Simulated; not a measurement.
## Run report: AlN, single-point calculation

- system: AlN (Fm-3m, 2 atoms in the cell)
- method: DFT, PBE, plane waves, PAW, no spin polarisation

The structure was made by a generator, so it may or may not be a known phase. Figures and captions count atoms from 1; the log counts them from 0 in places.

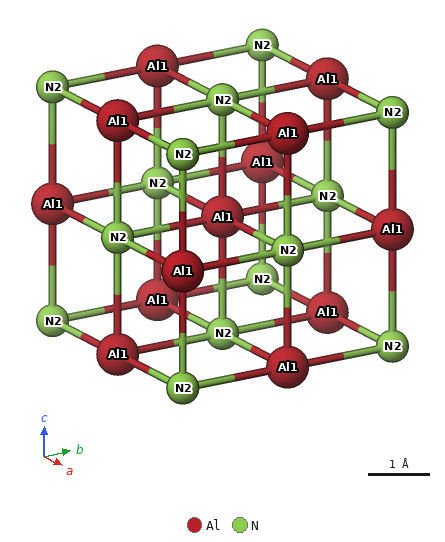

Figure 1. The structure (ball-and-stick view of the cell 4 times as large as that of the calculation, set on its symmetry axes, seen at an oblique angle; atoms are numbered from 1 in the order of the input). Near neighbours in the crystal (not all of them lie inside the picture): Al has 6 N at 2.04 Å; N has 6 Al at 2.04 Å.

**Input file**
```yaml
crystal:
  lattice:
    - [0.0, 2.0353218852, 2.0353218852]
    - [2.0353218852, 0.0, 2.0353218852]
    - [2.0353218852, 2.0353218852, 0.0]
  atoms:
    - { symbol: Al, position: [0.5, 0.5, 0.5] }
    - { symbol: "N", position: [0.0, 0.0, 0.0] }
basis:
  ecutwfc: 420
kpoints:
  mp_grid: { grid: [10, 10, 10], shift: [0.5, 0.5, 0.5] }
hamiltonian:
  xc: pbe
scf:
  occupations: { method: gaussian, width: 0.15 }
output:
  forces: true
  eigenvalues: true
  stress: true
```

Launched with:
```bash
dft run input.yaml --threads 1 --pin off --max-ram 2560MiB --backend cpu --events-out ev --progress --plain --runs-dir out
```

**Log**
```
Warning: crystal.symmetry: narrowed to the stabiliser of the k-point mesh — unitary ops 48 → 12; excluded 36 operations that carry a point of the 10×10×10 mesh (shift [0.5, 0.5, 0.5]) off the mesh (the run samples exactly the mesh kpoints.mp_grid names, as under crystal.symmetry.detect: false, and its converged state has the mesh's symmetry, not the crystal's; ε∞, the Born charges and the force constants of a linear response (`dielectric:` by the response, `phonons.method: dfpt`) are averaged over those of the crystal's operations that the state keeps within a tolerance, where `mesh_tensors`, `unaveraged_element` or `gamma_mean_max_change_ev_ang2` stands beside them; a row that `dielectric.field_direction` solves alone is averaged likewise, with nothing beside; a Γ-centred mesh of equal divisions is mapped onto itself by every operation and keeps the whole group, as does a half-shifted one under kpoints.further_shifts: images)
Engine: dft, x86_64-unknown-linux-gnu
Pseudopotentials: kind: paw
Pseudopotential: Al, paw, valence charge 3, recommended cutoff 420 eV (normal), Al.paw
Pseudopotential: N, paw, valence charge 5, recommended cutoff 420 eV (normal), N.paw
Functional definition: PBE
  parameter kappa = 0.804
  parameter beta = 0.06672455060314922
  exchange = pbe_x(kappa = kappa, mu = beta*pi^2/3)
  correlation = pbe_c(beta = beta)
Crystal: 2 atoms, lattice volume = 16.863 Å³
Basis set: ecut = 420 eV, 331 PW (Γ), exchange–correlation on 40×40×40 points (8 copies of the dense FFT grid, shifted against one another)
Bands: 8, of which v1, the nominal top of the filled ones, is band 4 counted from 1 (3 counted from 0)
Symmetry: 12 space group operations
k-points: 110 of 1000
Non-local potential: Al, projectors of the file, l = 0: 2, l = 1: 2, l = 2: 1
Non-local potential: N, projectors of the file, l = 0: 2, l = 1: 2, l = 2: 1
PAW form: soft (Blöchl's): semilocal exchange-correlation on the pseudo side does not see the compensation charge
PAW one-centre angular grid: Al, 110 points (default); XC on 64 Gauss nodes
PAW one-centre angular grid: N, 110 points (default); XC on 64 Gauss nodes
Initial density: superposition of atomic densities (neutral atoms: chi_scale 0, normalization atom), corrected by the library's trained network
Initial wavefunctions: pseudopotential atomic-orbital guess
Functional: x = pbe(κ = 0.804, μ = 0.2195149727645171), c = pbe(β = 0.06672455060314922)
SCF iter   1: F=—  HF=-923.916621 eV  |F-HF|=—  |Δ(HF+E_count)|=         —  Δρ=1.24e-3  dr2=6.26e-5  ethr=1.77e-3  ⟨swp⟩=4.3  Hψ=5896  notcnv=0
preconditioner: auto → none  [insulator: Δε(μ)=4.624 eV  Ē_g=16.573 eV  σ=0.150 eV  W_gap=1.00  n_scr=0 (ndim 8)  ℏωp=25.6 eV  f_vac=0.000  D(μ)=0.00/eV (n_scr^D=0)  ε∞_Penn≈3.4]
SCF iter   2: F=—  HF=-923.916714 eV  |F-HF|=—  |Δ(HF+E_count)|=   9.25e-5  Δρ=6.33e-4  dr2=1.62e-5  ethr=7.82e-7  ⟨swp⟩=2.0  Hψ=2182  notcnv=0
SCF iter   3: F=—  HF=-923.916768 eV  |F-HF|=—  |Δ(HF+E_count)|=   5.43e-5  Δρ=1.18e-4  dr2=2.06e-6  ethr=2.03e-7  ⟨swp⟩=2.5  Hψ=1374  notcnv=0
SCF iter   4: F=—  HF=-923.916767 eV  |F-HF|=—  |Δ(HF+E_count)|=   4.60e-7  Δρ=3.25e-5  dr2=1.18e-7  ethr=2.58e-8  ⟨swp⟩=2.3  Hψ=1255  notcnv=0
iter 5 did not close the SCF: its close was put off for the readings that it lacked (scf_convergence_deferred on its scf_iter line)
SCF iter   5: F=-923.916767 eV  HF=-923.916767 eV  |F-HF|=2.38e-9  |Δ(HF+E_count)|=   2.89e-8  Δρ=1.19e-5  dr2=1.02e-8  ethr=1.48e-9  ⟨swp⟩=2.0  Hψ=1243  notcnv=0
SCF iter   6: F=-923.916767 eV  HF=-923.916767 eV  |F-HF|=1.08e-11  |Δ(HF+E_count)|=   1.18e-9  Δρ=5.35e-7  dr2=2.36e-11  ethr=1.28e-10  ⟨swp⟩=1.6  Hψ=3277  notcnv=0
SCF 1 converged in 6 iterations: F = -923.916767 eV  dr2 = 2.36e-11
  greatest PAW one-centre occupation: 0.784 electrons in one spin orbital (limit 2), on the N atom at site 1 (counted from 0), in its partial waves of l = 0
SCF converged after 6 iterations
Free energy (F): -923.916767 eV
Harris-Foulkes:  -923.916767 eV  (|F-HF|=1.08e-11)
Internal energy: -923.916767 eV  (E = F + TS)
E sigma→0 (E₀):  -923.916767 eV
Fermi energy:    13.223228 eV
--- Per-component energies (eV) ---
  E_band       = 37.183041
  E_kinetic    = 162.003802
  E_local      = -171.184665  (includes V_loc(G=0)·N_el)
  E_nonlocal   = 54.097072
  E_hartree    = 62.333453
  E_xc         = -102.918391
  E_vxc        = -109.559475  (∫ρ·V_xc dr)
  E_paw        = -594.707990  (= ΣΔE_a)
  E_vpaw       = -22.840733  (= ΣTr[D̂ρ^β])
  E_aug_tail   = 0.000098  (compensation charges beyond the density's cutoff)
  E_ewald      = -333.540145
  E_smearing   = -0.000000  (= −TS)
  E_closure    = -0.000000  (closes the sum)
  Σ components = -923.916767   (vs F -923.916767, Δ=0.00e0)
--- Forces (eV/Å), atoms counted from 1 ---
  atom   1  Al     0.00000000     0.00000000     0.00000000
  atom   2  N     -0.00000000    -0.00000000     0.00000000
  max |Σ_I F_I| component: 3.94e-31 eV/Å
--- Stress (GPa, compression-positive) ---
       -0.015871      -0.000562      -0.000562
       -0.000562      -0.015871      -0.000562
       -0.000562      -0.000562      -0.015871
  P = ⅓ Tr σ = -0.0159 GPa (-0.159 kbar)
--- Band table (eV; the first three rows and the last of 110) ---
  k-point 0: bands = ["-6.3626", "10.6601", "10.9118", "10.9118", "16.5148", "22.6893", "23.0678", "23.0678"]
  k-point 1: bands = ["-6.0963", "9.5282", "10.5520", "10.8532", "17.2631", "21.7234", "23.3932", "23.4791"]
  k-point 2: bands = ["-5.4559", "7.4124", "10.1629", "10.5918", "17.8517", "21.4588", "23.2750", "23.3694"]
  k-point 109: bands = ["-3.1426", "2.9907", "9.0806", "9.7647", "17.6751", "20.8322", "22.2106", "23.8405"]
```

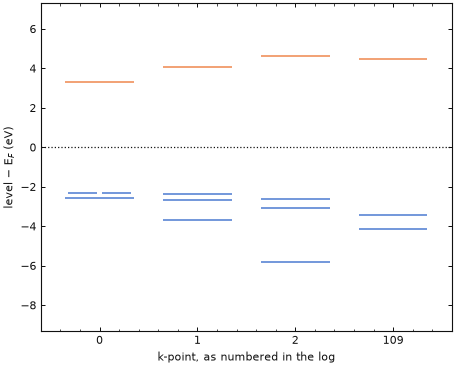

Figure 2. Kohn–Sham levels near the Fermi level (dotted) at the few k-points that the log prints; levels within 0.02 eV of each other stand side by side. Among these points the highest filled and lowest empty levels are 5.60 eV apart; the gap on the full mesh, 4.62 eV, has an edge at a point that isn't printed.

**Key numbers**

| quantity | value |
| --- | --- |
| outcome | converged |
| space group (tolerance 0.01 Å) | Fm-3m (225) |
| electrons treated | 8 |
| free energy | −923.9168 eV |
| Fermi energy | 13.223 eV |
| gap on the k-point mesh | 4.62 eV |
| pressure | −0.02 GPa |
| largest force (length of the vector) | under 0.001 eV/Å |
| hardware | 1 thread of AMD EPYC 7571, 64 GiB of memory available, shared host |
| wall time | 3 s |
| peak memory | 0.32 GiB |

**Notes**

Settings chosen away from the usual ones: kpoints.mp_grid.shift set to [0.5, 0.5, 0.5]; scf.occupations.width set to 0.15 (from 0.02). The program warns: the k-point mesh lowers the symmetry that the run can use.
